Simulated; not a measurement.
# What the image correction does: Re_W in Na₂WO₄

Re on a W site (Re_W) in Na₂WO₄ (Fd3̄m), in a supercell of 56 atoms. The total energies were computed with PBEsol. The same total energies are turned into formation energies twice: with the image charges screened by the host's static dielectric constant, and with no screening of the image charge.

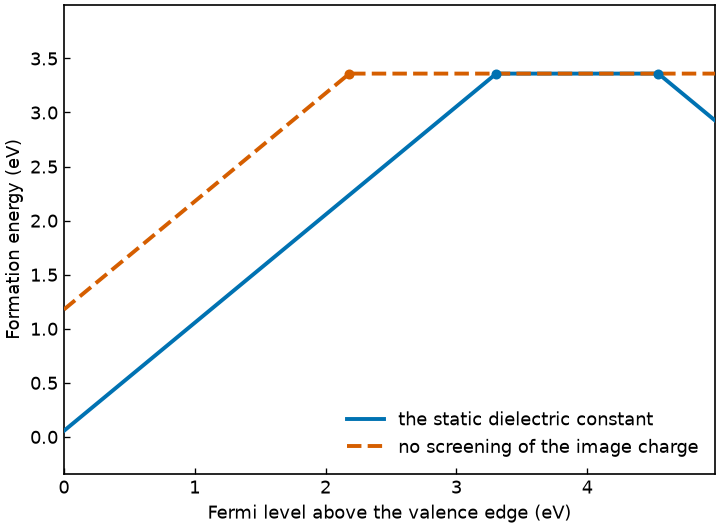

| charge state | static dielectric constant (eV) | no screening of the image charge (eV) | difference (eV) |
| --- | --- | --- | --- |
| +1 | 0.05 | 1.18 | 1.12 |
| 0 | 3.36 | 3.36 | 0.00 |
| −1 | 7.90 | 9.02 | 1.12 |
| −2 | 13.85 | 18.33 | 4.48 |

The image correction then takes the full Coulomb energy of point charges in vacuum; the state −2 shifts up by 4.48 eV, while the neutral one stays. The lowest states through the gap then read +1 → 0 in place of +1 → 0 → −1. Energies are for the Fermi level at the valence edge, with pure elements as references.

Measured cost of this study's runs, whether or not they are used above, all on 4 threads of Arm Neoverse V2, shared host:

| run | level | formula | atoms | charge | k-mesh | cutoff | runs | wall time |
| --- | --- | --- | --- | --- | --- | --- | --- | --- |
| cell relaxation | PBEsol | Na2WO4 | 14 | 0 | 5×5×5 | 420 eV | 1 | 8.8 s |
| DFPT phonons | PBEsol | Na2WO4 | 14 | 0 | 5×5×5 | 420 eV | 1 | 2 min |
| relaxation of atoms | PBEsol, spin-polarised | Na16ReW7O32 | 56 | -2 to 0 | 1×1×1 | 420 eV | 4 | 36 s to 1.8 min each |
| relaxation of atoms | PBEsol | Na16ReW7O32 | 56 | -1 to +1 | 1×1×1 | 420 eV | 2 | 17 to 46 s each |
| relaxation of atoms | PBEsol | Na2WO4 | 56 | 0 | 1×1×1 | 420 eV | 1 | 10 s |
| SCF and fields at the nuclei, from a saved state | PBEsol, spin-polarised | Na16ReW7O32 | 56 | -2 to 0 | 1×1×1 | 420 eV | 4 | 13 to 14 s each |
| SCF, from a saved state | PBEsol | Na16ReW7O32 | 56 | -1 to +1 | 1×1×1 | 420 eV | 2 | 3.9 to 4.7 s each |
| SCF | PBEsol | Na2WO4 | 56 | 0 | 1×1×1 | 420 eV | 1 | 7.7 s |
| place-levels (post-processing) | PBEsol | Na16ReW7O32 | 56 | 0 | – | – | 1 | 0.42 s |
| place-levels (post-processing) (altered settings) | PBEsol | Na16ReW7O32 | 56 | 0 | – | – | 1 | 0.41 s |

Each time is that of one step. Some steps read the files of earlier runs, which need not all be listed here.
